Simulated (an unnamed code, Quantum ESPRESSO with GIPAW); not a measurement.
# Second-order quadrupolar lines: ³⁵Cl in BaHCl

BaHCl, tetragonal, space group P4/nmm (No. 129). Shieldings were computed by the GIPAW method with PBEsol in Quantum ESPRESSO, after the atoms had been relaxed in the given cell. The field gradients at the nuclei come from a PBEsol calculation by the unnamed code on the same atoms. Shifts (zero: Cl⁻ in water) follow from the shieldings by a line fitted to 5 measured values of other solids, which scatter about it by 4.3 ppm. ³⁵Cl has spin 3/2. Drawn is its central transition under fast spinning, to second order in the quadrupolar coupling, with 0.93 ppm of broadening; dotted lines mark the isotropic shift.

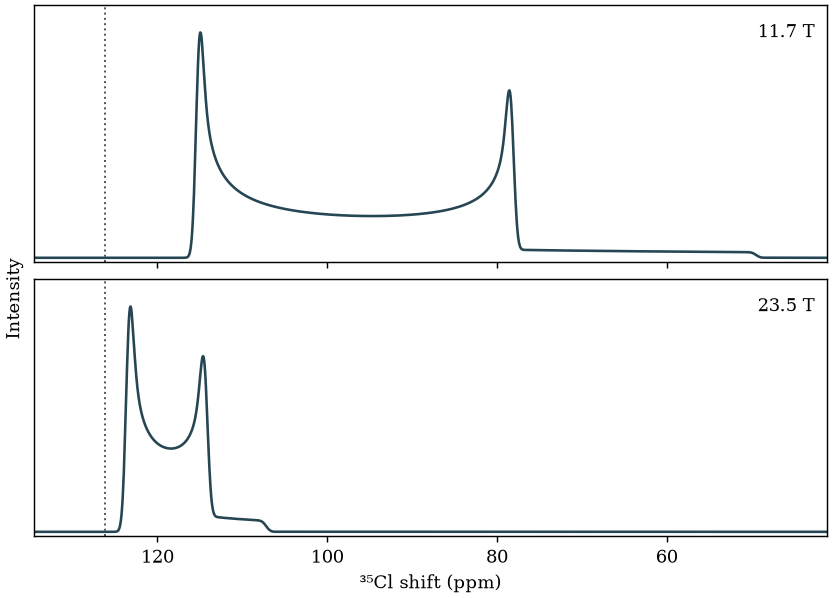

| site | neighbours | atoms in the computed cell | shift (ppm) | C_Q (MHz) | η |
| --- | --- | --- | --- | --- | --- |
| Cl | five Ba at 3.23 to 3.27 Å | 2 | 126.2 | 1.71 | 0.00 |

The steps and horns of the line aren't separate sites; they belong to crystallites turned differently against the field. The second-order effect pulls the line to the right of its isotropic position, the centre of gravity of Cl by 30.7 ppm at 11.7 T and by 7.6 ppm at 23.5 T. In ppm it falls with the square of the field, so the width shrinks by the same factor, 4.0.

Measured cost of this study's runs, whether or not they are used above (PBEsol, BaHCl, 6 atoms, k-mesh 5×5×3), on shared hosts:

| program | run | cutoff | hardware | wall time |
| --- | --- | --- | --- | --- |
| unnamed code | SCF and fields at the nuclei | 420 eV | 4 threads of Arm Neoverse V1 | 1.2 s |

Each time is that of one step. Some steps read the files of earlier runs, which need not all be listed here.

[This study's Quantum ESPRESSO runs used a patched development version (8.0dev).]
